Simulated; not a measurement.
# Rb: electron–phonon coupling and the meshes behind it

Rb in the cubic space group Im3̄m, with a = 5.672 Å. Computed with PBE. λ is the coupling constant of electrons and phonons, and the mesh of the coupling is the one on which the scattering of electrons was summed.

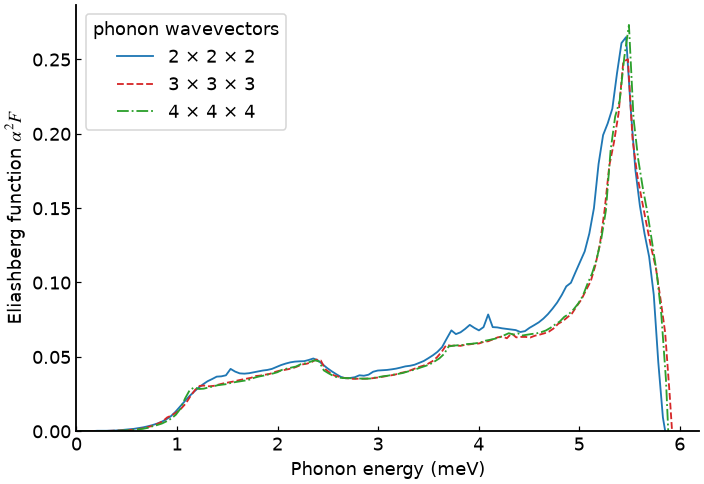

| phonon wavevectors | k-points | mesh of the coupling | λ | resistivity at 300 K (μΩ cm) |
| --- | --- | --- | --- | --- |
| 2 × 2 × 2 | 8 × 8 × 8 | 12 × 12 × 12 | 0.203 | 16.4 |
| 3 × 3 × 3 | 12 × 12 × 12 | 20 × 20 × 20 | 0.186 | 16.0 |
| 4 × 4 × 4 | 16 × 16 × 16 | 24 × 24 × 24 | 0.186 | 16.0 |

From the coarsest to the finest set of meshes λ goes from 0.203 to 0.186; the last step changes it by 0.1 %. The meshes of electrons and phonons grow together, so the change belongs to both. Halving the mesh of the coupling within the last run changes λ by 3 %, so it is settled no better than that. How far the last value still is from that of endlessly fine meshes can't be read off these runs.

Measured cost of the runs behind these results (DFPT phonons and electron-phonon coupling, PBE, Rb, 1 atom, cutoff 420 eV), all on 1 × NVIDIA GB200 (shared by up to 2 runs) with 16 threads of Arm Neoverse V2, shared host:

| k-mesh | q-mesh | dense mesh | wall time |
| --- | --- | --- | --- |
| 8×8×8 | 2×2×2 | 12×12×12 | 9.1 s |
| 12×12×12 | 3×3×3 | 20×20×20 | 25 s |
| 16×16×16 | 4×4×4 | 24×24×24 | 52 s |
